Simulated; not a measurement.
# ZrB2 with a B vacancy: unfolded bands, part 3 of 3

How much of the parent's band structure survives the defect in ZrB2 with a B vacancy?

DFT, PBE, plane-wave PAW, default files, scalar-relativistic.

So far. Step 2 (The host crystal): The DOS rests on a finite mesh, so a small value at the Fermi level is uncertain. At the Fermi level the DOS is 0.26 states/eV a cell, and on the broadened curves Zr 4d holds 73 % of the total there.

## 4. Unfolding onto the small cell (continued)

The intensity has structure finer than the step of the table below, so its rows give means over 2.5 eV, whole bins alone (the curve runs from -28.5 to 1.38 eV). Peaks (eV: height): Zr L-beta2 -1.82: 100.0; B K -2.92: 99.6; B K, E along x -4.03: 73.9; B K, E along y -4.12: 73.8; B K, E along z -2.83: 162.

Shapes are the site's partial DOS without matrix elements, which overweights lines from ligand s bands. Table of intensity by emission energy less the core level's binding energy, zero at the Fermi level; means over each step; values in % of the unpolarised maximum:

```
emission energy less the core level's binding energy (eV)  Zr L-beta2    B K  B K, E along x  B K, E along y  B K, E along z
                                                    -25.0        1.15   2.01            1.74            1.74            2.55
                                                    -22.5       0.696  0.285           0.264           0.265           0.326
                                                    -20.0       0.779  0.170           0.178           0.178           0.153
                                                    -17.5        1.09  0.183           0.213           0.212           0.124
                                                    -15.0        1.80  0.290           0.365           0.365           0.142
                                                    -12.5        4.35   1.18            1.61            1.61           0.310
                                                    -10.0        15.3   11.0            16.1            16.1           0.819
                                                     -7.5        22.0   18.7            27.0            27.1            1.96
                                                     -5.0        40.5   43.9            50.5            50.3            30.8
                                                     -2.5        89.6   72.9            53.0            52.9             113
                                                      0.0        52.6   14.2            12.0            12.2            18.0
```

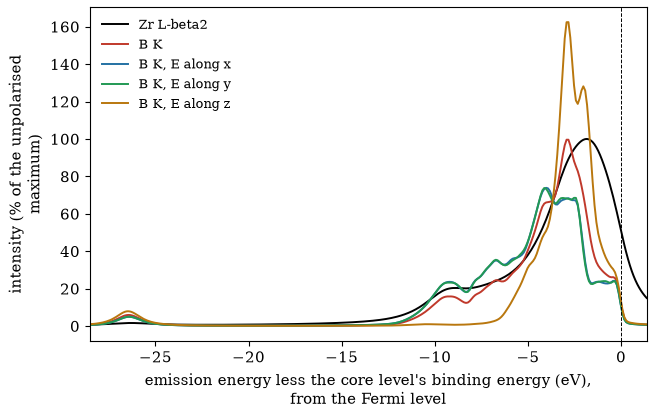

Intensity, plotted against emission energy less the core level's binding energy.

Recipe: projected DOS times atomic cross section and asymmetry factor (unpolarised light, 54.7° from the beam), occupied states only, Fermi edge at 20 K, a Lorentzian width of 0.2 eV growing by 0.05 eV per eV of binding energy, and a resolution of 0.2 eV. Curves are cut 10 eV under the photon energy, above any shell that the free atom's threshold puts out of reach, or at the lower edge of the window: 11.2 eV at 21.2 eV, 28.6 eV at 40.8 eV, 28.6 eV at 1253.6 eV, 28.6 eV at 1486.7 eV and 28.6 eV at 5414.7 eV. A star in tables and legends marks shells that hold the states left over by the projection (0.2 % of the filled ones), a stand-in for orbitals that the files don't project on. Matrix elements of the solid and inelastic losses aren't modelled, nor non-dipole terms, which matter above 3 keV.

Share of each shell in the spectrum's area (%), by photon energy:

```
shell  21.2 eV  40.8 eV  1253.6 eV  1486.7 eV  5414.7 eV
 B 2s      4.2      6.5        1.5        1.3        0.6
 B 2p     29.9     16.7        0.1        0.1        0.0
Zr 4p      0.0     53.7       84.5       86.4       94.5
Zr 4d     65.8     23.0       13.1       11.4        3.4
```

States with weight above 0.08 nearest the zero at Γ of the zone, within the window kept, -9.0 to 3.7 eV (levels that the program groups as degenerate share a row):

```
E (eV)  weight, total
 -2.68           0.43
 -2.56           0.17
 -2.37           0.57
 -2.02           0.49
 -1.94           0.53
 -1.86           0.55
 -1.02           0.40
 -0.76           0.10
 -0.64           0.34
  0.84           0.10
```

States with weight above 0.08 nearest the zero at M of the zone, within the window kept, -9.0 to 3.7 eV (levels that the program groups as degenerate share a row):

```
E (eV)  weight, total
 -2.82           0.15
 -2.75           0.23
 -2.52           0.37
 -2.02           0.38
 -1.92           0.38
 -0.29           0.16
  0.15           0.09
  2.70           0.47
  2.84           0.45
  2.86           0.40
```

States with weight above 0.08 nearest the zero at K of the zone, within the window kept, -9.0 to 3.7 eV (levels that the program groups as degenerate share a row):

```
E (eV)  weight, total
 -2.33           0.08
 -2.26           0.31
 -1.92           0.84
 -1.86           0.46
  1.01           0.08
  2.09           0.95
  2.14           0.30
  2.22           0.63
  3.61           0.39
  3.71           0.38
```

States with weight above 0.08 nearest the zero at A of the zone, within the window kept, -9.0 to 3.7 eV (levels that the program groups as degenerate share a row):

```
E (eV)  weight, total
 -0.70           0.11
 -0.66           0.23
 -0.54           0.23
  0.46           0.71
  0.62           0.74
  1.22           0.69
  1.23           0.96
  1.23           0.92
  1.33           0.58
  2.01           0.47
```

The largest force component on a free atom is 0.013 eV/Å, so the atoms are at rest for these settings too. At the Fermi level the DOS is 4.91 states/eV a cell, and on the broadened curves Zr 4d holds 62 % of the total there.

## 5. Results

| Property | Result |
| --- | --- |
| least gap of the main run, on its meshes and path | under 0.05 eV or none |
| weight of the stored levels near the edges (6 eV each way at most) held by levels of under half a state | 59 %, in 22.2 levels a point |
| strongest listed peak within 13 eV of the zero, at 1486.7 eV | 1.5 eV binding, mostly Zr 4d |
| strongest listed peak within 13 eV of the zero, at 21.2 eV | 2.9 eV binding, mostly Zr 4d |
| Zr 4d centre of the filled part | -3.46 eV (3.0 states an atom) |

In words: In ZrB2 with a B vacancy, 16 % of the unfolded weight of the stored levels near the edges (6 eV each way at most) lies in levels of weight 0.8 or more, which follow one band of the small cell, and 59 % in levels under 0.5; close or degenerate levels can share a band's weight without a visible splitting, and the cell has no clear gap on its mesh. At 21.2 eV the valence spectrum has its highest listed peaks within 10.8 eV at 2.0 eV (Zr 4d) and 2.9 eV (Zr 4d). At 1486.7 eV the valence spectrum has its highest listed peaks within 13 eV at 1.5 eV (Zr 4d), 1.8 eV (Zr 4d), 2.8 eV (Zr 4d) and 9.4 eV (Zr 4d), and the deeper Zr 4p line at 26.3 eV is higher still (without the spin–orbit splitting that a measurement shows). The shell named is the one with most of the intensity, cross sections included, not always the one with most states there. Point labels of the unfolded spectra are those of the small cell's ideal zone; band tables of other cells use their own zones, and a strained cell shifts the points a little. One cell of 23 atoms and one direction of each star were sampled; over many such cells the split levels would merge into broadened bands.

Run times and hardware (PBE, cutoff 420 eV), all on 2 threads of Arm Neoverse V1, shared host:

| run | formula | atoms | k-mesh | dense mesh | wall time |
| --- | --- | --- | --- | --- | --- |
| SCF, bands and DOS | ZrB2 | 3 | 18×18×12 | 24×24×16 | 10 s |
| relaxation of atoms | Zr8B15 | 23 | 6×6×6 | – | 3.4 min |
| SCF, states at listed k-points and DOS | Zr8B15 | 23 | 6×6×6 | – | 2.6 min |

[Logs are printed without paths, hosts, clocks, repeated set-up lines and the standing remarks that a program may print on its own settings, such as how far it seeks lower states.]

[Hosts, paths, dates, database ids (printed as entryN), source tags and the programs' standing remarks are cut or masked in the printed files.]

[Maps of the electrostatic potential energy from the program leave out the sawtooth potential of an applied field or a dipole correction, so their vacuum need not be flat; work functions include it.]
